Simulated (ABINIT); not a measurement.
## MgTe (P6_3mc): ε∞ along x against volume

The cell of MgTe (P6_3mc) is scaled evenly and the response computed anew at each volume, on one mesh. The atoms keep their fractional positions. x, y and z are the Cartesian axes of the input cell.

Symmetry: P6_3mc, No. 186, hexagonal system. Conventional cell: a = 4.520 Å, b = 4.520 Å, c = 7.330 Å, α = 90.00°, β = 90.00°, γ = 120.00°. Te on site b is surrounded by 4 Mg at 2.74 to 2.82 Å. Mg on site b has 4 Te at 2.74 to 2.82 Å as nearest neighbours.

Method: ABINIT 10.8.3, PBE, independent particles, k-mesh 9×9×5, Lorentzian half width 0.04 eV.

Launch of the response step: `optic optic.abi`. The series took 78.3 min in all, its band step included, on 4 threads of AMD EPYC (Zen 3), with other jobs on the host.

| V/V₀ | V (Å³, primitive cell) | ε∞ along x |
| --- | --- | --- |
| 0.94 | 121.91 | 5.9751 |
| 0.97 | 125.80 | ? |
| 1.00 | 129.69 | 5.9339 |
| 1.03 | 133.58 | 5.9251 |
| 1.06 | 137.47 | 5.9235 |

For small changes the quantity should be close to linear in ln V.

Working, on the rows shown:

| x = ln(V/V₀) | y = ε∞ along x |
| --- | --- |
| -0.0618754 | 5.9751 |
| 0 | 5.9339 |
| 0.0295588 | 5.9251 |
| 0.0582689 | 5.9235 |

Means: x̄ = 0.0064881, ȳ = 5.9394. Σ(x − x̄)(y − ȳ) = -0.003558, Σ(x − x̄)² = 0.007929. Slope = -0.003558 / 0.007929 = -0.4487; intercept = ȳ − slope · x̄ = 5.9423. The line misses the rows shown by at most 0.0084.

Problem. What does the fit predict for the withheld row, and how well does it do?

Solution. At x = -0.030459 the line gives y = 5.956. The run gave 5.9512, so the interpolation is off by 0.0048, 9 % of the range in the table. The law describes these rows poorly: it misses even the rows shown by over a tenth of the range.

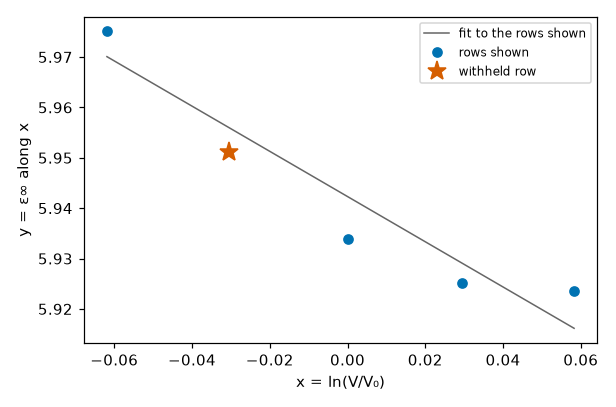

Between the rows on either side of x = 0 the slope is (5.9251 − 5.9512) / (0.029559 − (-0.030459)) = -0.4349. So d ln ε∞/d ln V = -0.07 at V₀: ε∞ hardly changes under slight compression. Excitons are left out and so are local fields; PBE gaps are as a rule too small. The values come from a sum over the points of one k-mesh and carry its error, which grows as the direct gap shrinks. Spin-orbit coupling is left out.
